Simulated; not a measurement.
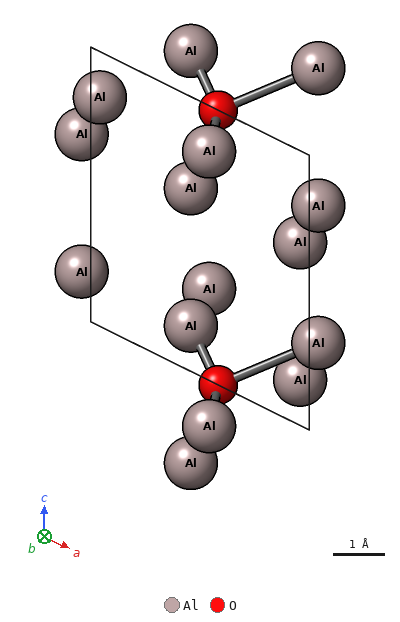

The structure as given in the input (ball-and-stick view of the cell of the calculation, along the b axis).

Single-point calculation of Al₈O

- system: Al₈O (defect cell, 9 atoms in the cell)
- method: DFT PBEsol+D3(BJ), scalar-relativistic, plane waves, PAW, PAW set soft_1, no spin polarisation

The structure derives from a Materials Project entry. Figures and captions count atoms from 1; the log counts them from 0 in places.

The input
```yaml
crystal:
  lattice:
    - [1.3949560582, -2.4161347672, -4.6470928961]
    - [1.3949560582, -2.4161347672, 4.6470928961]
    - [-5.579824233, 1.0e-10, 0.0]
  atoms:
    - { symbol: Al, position: [0.9583333333, 0.7083333333, 0.1666666667] }
    - { symbol: Al, position: [0.4583333333, 0.2083333333, 0.1666666667] }
    - { symbol: Al, position: [0.9583333333, 0.7083333333, 0.6666666667] }
    - { symbol: Al, position: [0.4583333333, 0.2083333333, 0.6666666667] }
    - { symbol: Al, position: [0.0416666667, 0.2916666667, 0.3333333333] }
    - { symbol: Al, position: [0.5416666667, 0.7916666667, 0.3333333333] }
    - { symbol: Al, position: [0.0416666667, 0.2916666667, 0.8333333333] }
    - { symbol: Al, position: [0.5416666667, 0.7916666667, 0.8333333333] }
    - { symbol: O, position: [0.5833654996, 0.0833654996, 6.43325e-05] }
basis:
  ecutwfc: 420
kpoints:
  mp_grid: { grid: [8, 8, 8] }
hamiltonian:
  xc: pbesol
  pseudopotentials: { kind: paw, paw: { folder: soft_1 } }
  dispersion: d3bj
scf:
  occupations: { method: gaussian, width: 0.15 }
output:
  forces: true
  stress: true
  eigenvalues: true
  write_density: true
  write_potential: true
  elf: true
  volumetric_format: npy
```

Hardware: 4 threads of Intel Xeon (Sapphire Rapids), 32 GiB of memory available, shared host.

Command:
```bash
dft run input.yaml --threads 4 --pin off --max-ram 8192MiB --backend cpu --events-out ev --progress --plain --runs-dir out
```

What the program printed
```
Warning: [file] the record states the generating functional pbe (its physics header spells it `PBE`), which answers neither for hamiltonian.xc's functional nor for the pbesol family's — results may be inconsistent (PPs are generated against a specific XC)
Warning: [file] the record states the generating functional pbe (its physics header spells it `PBE`), which answers neither for hamiltonian.xc's functional nor for the pbesol family's — results may be inconsistent (PPs are generated against a specific XC)
Engine: dft, x86_64-unknown-linux-gnu
Pseudopotentials: kind: paw
Pseudopotential: Al, paw, valence charge 3, recommended cutoff 420 eV (normal), [file]
Pseudopotential: O, paw, valence charge 6, recommended cutoff 420 eV (normal), [file]
Functional definition: PBEsol
  exchange = pbesol_x
  correlation = pbesol_c
Crystal: 9 atoms, lattice volume = 125.301 Å³
Basis set: ecut = 420 eV, 2455 PW (Γ), exchange–correlation on 80×80×80 points (8 copies of the dense FFT grid, shifted against one another)
Bands: 24, of which v1, the nominal top of the filled ones, is band 15 counted from 1 (14 counted from 0)
Symmetry: 1 space group operations
Space group: P1 (ITA 1), of the structure as read, at distance tolerance 5.0e-5 Å
k-points: 260 of 512 (time reversal used)
Non-local potential: Al, projectors of the file, l = 0: 2, l = 1: 2, l = 2: 1
Non-local potential: O, projectors of the file, l = 0: 2, l = 1: 2, l = 2: 1
PAW form: soft (Blöchl's): semilocal exchange-correlation on the pseudo side does not see the compensation charge
PAW frozen core: Al, regenerated for the run's functional, and the local potential with it (the file was generated under x = pbe(κ = 0.804, μ = 0.2195149727645171), c = pbe(β = 0.06672455060314922))
PAW frozen core: O, regenerated for the run's functional, and the local potential with it (the file was generated under x = pbe(κ = 0.804, μ = 0.2195149727645171), c = pbe(β = 0.06672455060314922))
PAW one-centre angular grid: Al, 110 points (default); XC on 64 Gauss nodes
PAW one-centre angular grid: O, 110 points (default); XC on 64 Gauss nodes
Initial density: superposition of atomic densities (chi_scale 0.1, normalization cell, long waves kept (reshape's long-wave potential 0.19 eV rms))
Initial wavefunctions: pseudopotential atomic-orbital guess
Functional: x = pbesol(κ = 0.804, μ = 0.12345679012345678), c = pbesol(β = 0.046)
SCF iter   1: F=—  HF=-4758.422153 eV  |F-HF|=—  |Δ(HF+E_count)|=         —  Δρ=5.00e-2  dr2=6.98e0  ethr=3.10e-3  ⟨swp⟩=7.2  Hψ=35659  notcnv=0
preconditioner: auto → Kerker (q_TF=auto, 2.150 Å⁻¹)  [metal: Δε(μ)=0.002 eV  Ē_g=7.635 eV  σ=0.150 eV  W_gap=0.01  n_scr=16 (ndim 8)  ℏωp=17.6 eV  f_vac=0.000  D(μ)=3.26/eV (n_scr^D=16)]
SCF iter   2: F=—  HF=-4757.049556 eV  |F-HF|=—  |Δ(HF+E_count)|=    1.37e0  Δρ=2.99e-2  dr2=1.93e0  ethr=3.10e-3  ⟨swp⟩=2.2  Hψ=13951  notcnv=0  defer=656
SCF iter   3: F=—  HF=-4756.479009 eV  |F-HF|=—  |Δ(HF+E_count)|=   5.71e-1  Δρ=1.94e-2  dr2=6.79e-1  ethr=3.10e-3  ⟨swp⟩=2.1  Hψ=13015  notcnv=0  defer=644
SCF iter   4: F=—  HF=-4756.308958 eV  |F-HF|=—  |Δ(HF+E_count)|=   1.70e-1  Δρ=3.27e-3  dr2=1.41e-2  ethr=2.26e-3  ⟨swp⟩=2.3  Hψ=10267  notcnv=0  defer=643
SCF iter   5: F=—  HF=-4756.304798 eV  |F-HF|=—  |Δ(HF+E_count)|=   4.16e-3  Δρ=1.01e-3  dr2=8.52e-4  ethr=4.69e-5  ⟨swp⟩=2.5  Hψ=11980  notcnv=0  defer=637
SCF iter   6: F=—  HF=-4756.304586 eV  |F-HF|=—  |Δ(HF+E_count)|=   2.12e-4  Δρ=8.18e-5  dr2=8.42e-6  ethr=2.84e-6  ⟨swp⟩=2.1  Hψ=7591  notcnv=0  defer=637
SCF iter   7: F=—  HF=-4756.304575 eV  |F-HF|=—  |Δ(HF+E_count)|=   1.03e-5  Δρ=1.01e-5  dr2=1.65e-7  ethr=2.81e-8  ⟨swp⟩=2.4  Hψ=8885  notcnv=0  defer=637
SCF iter   8: F=-4756.304575 eV  HF=-4756.304575 eV  |F-HF|=9.44e-10  |Δ(HF+E_count)|=   3.79e-8  Δρ=1.45e-6  dr2=2.22e-9  ethr=3.33e-10  ⟨swp⟩=14.6  Hψ=43816  notcnv=0
SCF 1 converged in 8 iterations: F = -4756.304575 eV  dr2 = 2.22e-9
  greatest PAW one-centre occupation: 0.899 electrons in one spin orbital (limit 2), on the O atom at site 8 (counted from 0), in its partial waves of l = 0
```

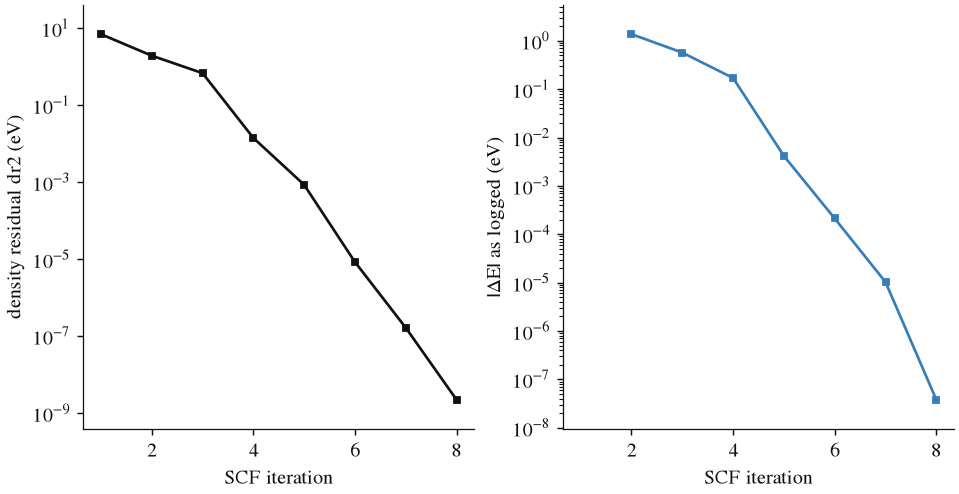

Convergence of the self-consistent field: density residual dr2 and size of the energy change against the SCF iteration. The residual falls at every step.

```
SCF converged after 8 iterations
Free energy (F): -4756.304575 eV
Harris-Foulkes:  -4756.304575 eV  (|F-HF|=9.44e-10)
Internal energy: -4756.265981 eV  (E = F + TS)
E sigma→0 (E₀):  -4756.285278 eV
Entropy (-TS):   -0.038594 eV (-4.288 meV/atom)
Fermi energy:    9.168438 eV
--- Per-component energies (eV) ---
  E_band       = 81.136343
  E_kinetic    = 376.040818
  E_local      = -536.774517  (includes V_loc(G=0)·N_el)
  E_nonlocal   = 140.157701
  E_hartree    = 256.900142
  E_xc         = -378.060973
  E_vxc        = -335.676568  (∫ρ·V_xc dr)
  E_paw        = -3815.649944  (= ΣΔE_a)
  E_vpaw       = -76.411993  (= ΣTr[D̂ρ^β])
  E_aug_tail   = 0.000790  (compensation charges beyond the density's cutoff)
  E_ewald      = -796.209319
  E_disp       = -2.859080  (pairwise vdW)
  E_core_change = 0.188400  (= ΣΔE_core)
  E_smearing   = -0.038594  (= −TS)
  E_closure    = -0.000000  (closes the sum)
  Σ components = -4756.304575   (vs F -4756.304575, Δ=0.00e0)
--- Forces (eV/Å), atoms counted from 1 ---
  atom   1  Al     0.25177851    -0.89817671     0.37535725
  atom   2  Al    -7.72804505     0.04548791     9.59829004
  atom   3  Al     0.15698594     0.87883594     0.36383618
  atom   4  Al     0.74090405    -0.00669685     0.31551811
  atom   5  Al    -0.36448886    -0.64468057    -0.31550086
  atom   6  Al    -0.84013965     0.30374797    -0.36400898
  atom   7  Al     0.65222343    -0.66690884    -0.37511417
  atom   8  Al     3.82062122     6.70355485    -9.57756770
  atom   9  O      3.31017215    -5.71518412    -0.02080988
  max |Σ_I F_I| component: 2.04e-5 eV/Å
--- Stress (GPa, compression-positive) ---
       16.769915       1.916541     -13.617621
        1.916541      14.542051      -7.850141
      -13.617638      -7.850138      29.059684
  P = ⅓ Tr σ = 20.1239 GPa (201.239 kbar)
--- Band table (eV; the first three rows and the last of 260) ---
  k-point 0: bands = ["-13.6763", "-1.7183", "-0.7590", "-0.2092", "0.3851", "3.9015", "4.4393", "4.4570", "4.8161", "5.1923", "5.3946", "5.5104", "5.5418", "6.6790", "7.2319", "8.5491", "8.9007", "10.7328", "10.8964", "11.2743", "12.7451", "15.4707", "16.2120", "16.3100"]
  k-point 1: bands = ["-13.6754", "-1.7157", "-0.7330", "-0.1780", "0.3651", "3.1191", "4.3816", "4.6620", "4.6962", "5.3952", "5.4996", "5.7892", "6.1328", "6.6620", "7.1056", "8.7411", "9.2018", "9.9090", "10.4933", "12.2391", "13.4292", "14.7751", "14.8832", "15.0445"]
  k-point 2: bands = ["-13.6732", "-1.7043", "-0.6747", "-0.0984", "0.3289", "2.2650", "4.2463", "4.4395", "4.6186", "5.5780", "5.7363", "5.9744", "7.0476", "7.3285", "7.5853", "8.7322", "8.9640", "9.4143", "10.9123", "13.1053", "13.1767", "13.2164", "13.8335", "14.6916"]
  k-point 259: bands = ["-13.6633", "-1.2553", "-0.9144", "-0.0943", "0.9008", "1.7004", "2.3069", "3.0112", "3.9135", "4.2182", "7.7421", "8.3042", "8.3817", "8.3999", "9.9070", "10.1484", "10.2338", "10.5845", "12.2446", "12.7681", "12.8263", "13.3454", "13.7703", "13.8700"]
```

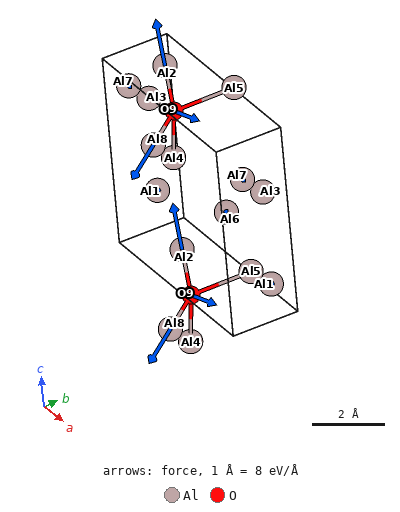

Forces on the atoms as blue arrows (ball-and-stick view of the cell of the calculation, seen slightly off an axis; atoms are numbered from 1 in the order of the input); the smallest are left out. The largest act on Al2 (12.32 eV/Å); Al8 (12.30 eV/Å); O9 (6.60 eV/Å). The geometry is not a stationary point of this energy.

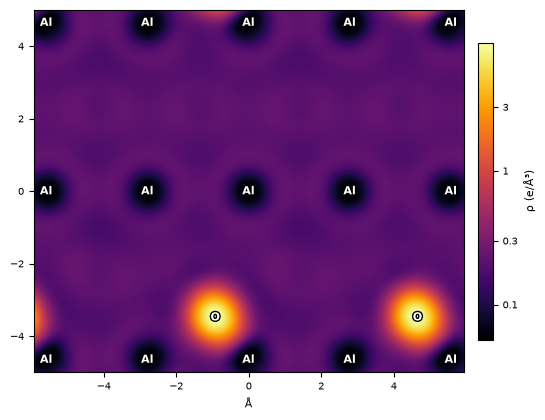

Valence charge density (pseudo) on the (110) plane of the calculation cell. Al–O (1.49 Å): the density is about 1.3 e/Å³ at the midpoint. Away from the nuclei the density in this plane falls to 0.16 e/Å³ at its lowest. The fields are those of the smooth PAW valence density.

Results in brief

| quantity | value |
| --- | --- |
| outcome | converged |
| electrons treated | 30 |
| free energy | −4756.3046 eV |
| Fermi energy | 9.168 eV |
| gap on the k-point mesh | none (metallic) |
| pressure | 20.12 GPa |
| largest force (length of the vector) | 12.323 eV/Å |
| wall time | 14 s (CPU time 54 s) |
| peak memory | 0.95 GiB |

Notes

Warnings of the run: the PAW datasets were made with another functional.
